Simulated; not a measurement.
**GaSb: density, localisation and related maps**

Input

```
crystal:
  lattice:
    - [-2.78, 2.78, 1.58995]
    - [2.78, -2.78, 1.58995]
    - [2.78, 2.78, -1.58995]
  atoms:
    - { symbol: Ga, position: [0.25, 0.75, 0.5] }
    - { symbol: Sb, position: [0.0, 0.0, 0.0] }
basis:
  ecutwfc: 420
kpoints:
  mp_grid: { grid: [16, 16, 16] }
hamiltonian:
  xc: lda
  pseudopotentials: { kind: paw, paw: { folder: soft_1 } }
scf:
  occupations: { method: gaussian, width: 0.15 }
output:
  forces: true
  stress: true
  eigenvalues: true
  write_density: true
  write_potential: true
  elf: true
  volumetric_format: npy
```

Launched as:

```sh
dft run input.yaml --threads 1 --pin off --max-ram 2048MiB --backend cpu --events-out ev --progress --plain --runs-dir out
```

Below, planes, directions and counts refer to the conventional cell (a = 5.56 Å, b = 5.56 Å, c = 3.18 Å, α = 90.00°, β = 90.00°, γ = 90.00°).

Space group I-4m2; a structure from a database of computed crystals, not necessarily the ambient phase; computed pressure about −5 GPa in this cell; PAW files of the earlier set (soft_1).

Level of theory: DFT LDA, scalar-relativistic, plane waves, PAW.

The density is the valence pseudo-density of a PAW calculation; it isn't the true density close to the nuclei.

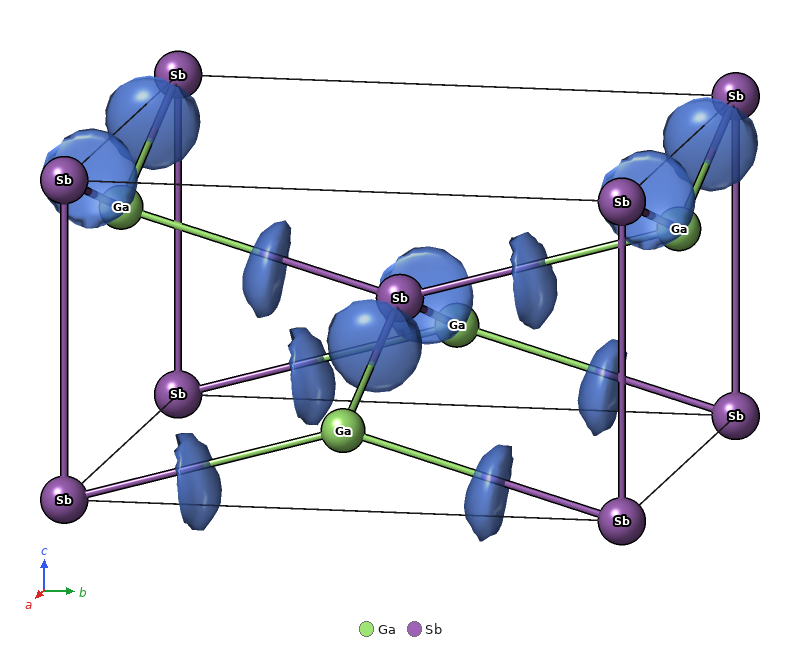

Figure 1. Isosurface of the ELF at 0.55 (blue), seen slightly off an axis. Core shells and regions of very low density are left out. Sticks mark near contacts.

**Where are the electrons localised?**

The ELF exceeds this value in eight regions between bonded Ga–Sb atoms, counted in one cell of 4 atoms. Any copies at cell faces, edges or corners count once.


Ga–Sb (2.89 Å): the ELF reaches about 0.60 near the midpoint. Sb–Sb (3.18 Å): the ELF is about 0.45 at the midpoint.

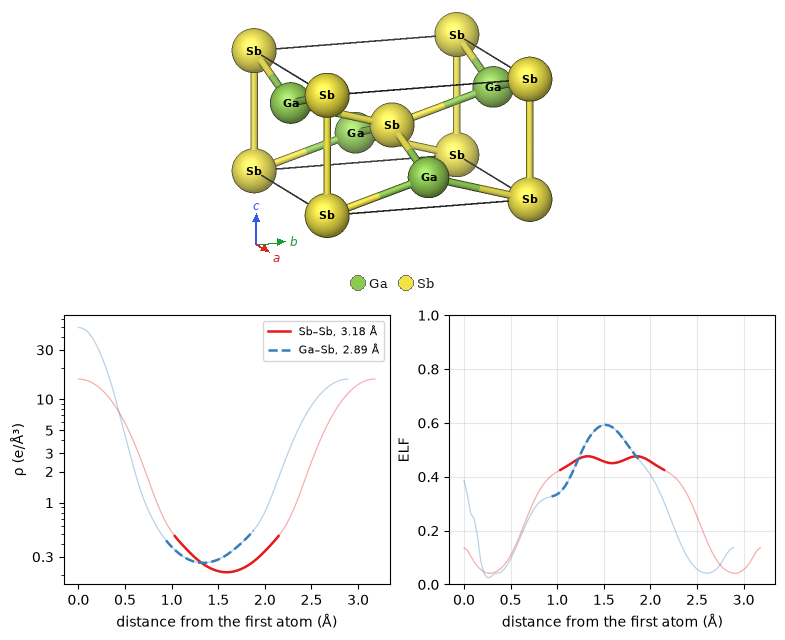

Figure 2. Valence pseudo-density and electron localisation function along straight lines between neighbouring atoms. Thin, pale parts lie inside the atomic spheres. The structure is drawn too.

**What can be read from the curves?**

Sb–Sb (3.18 Å): ρ at the midpoint is about 0.21 e/Å³; the ELF is about 0.45 at the midpoint.
Ga–Sb (2.89 Å): ρ at the midpoint is about 0.27 e/Å³; the ELF reaches about 0.60 near the midpoint.

**Metal or insulator at this level of theory?**

It is gapless in this calculation (a metal or semimetal).

Time and hardware: a run of the LDA single point behind this (2 atoms in its input) needed 11 s (wall time) on one thread of AMD EPYC 9R45 (Zen 5), with a peak memory of 0.64 GiB. The host was shared with other jobs. The program was a development build.
